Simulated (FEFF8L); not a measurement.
# AlPt: extended fine structure at the Pt L₃ edge at several temperatures

AlPt in the cubic space group Pm3̄m, with a = 3.092 Å. The EXAFS of the Pt atoms was computed with FEFF from the structure: scattering paths within 5.5 Å, amplitude factor 0.9. Left: the oscillations, weighted by k². Right: the size of their Fourier transform over k from 3 to 14.5 1/Å. The nearest neighbours are eight Al at 2.68 Å, six Pt at 3.09 Å and 12 Pt at 4.37 Å.

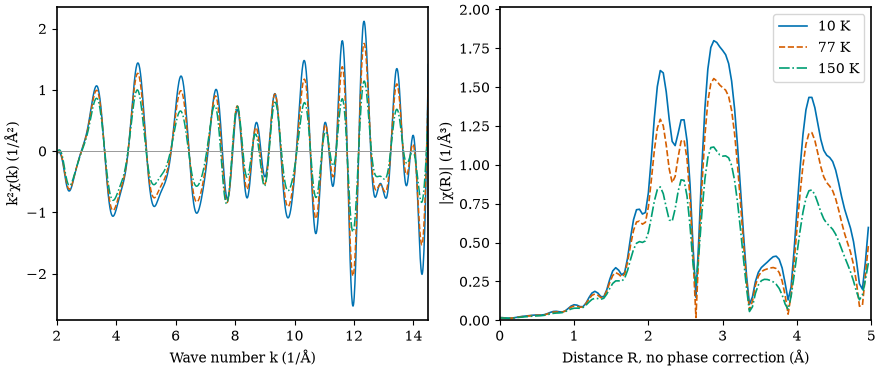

From 10 to 150 K the oscillations between 8 and 12 1/Å shrink to 58 % of their size, and the transform's peak at 2.89 Å, the highest at 10 K, to 62 %. The thermal motion of the atoms smears the distances, which damps the signal more the larger k is. Its size comes from a correlated Debye model with an assumed Debye temperature of 220 K, not from measured or computed vibrations. As all pairs share one Debye temperature, stiff bonds come out too soft and soft ones too stiff. The atoms keep the same mean places at all temperatures: expansion and changes of structure are left out. The cell comes from a calculation, not from diffraction.

Run times and hardware (FEFF8L, AlPt, core hole full), all on 1 thread of Arm Neoverse V2, shared host:

| run | runs | wall time |
| --- | --- | --- |
| EXAFS paths | 1 | 5.5 s |
| EXAFS from stored paths | 2 | 0.04 to 0.06 s each |

Each time is that of one step. Some steps read the files of earlier runs, which need not all be listed here.
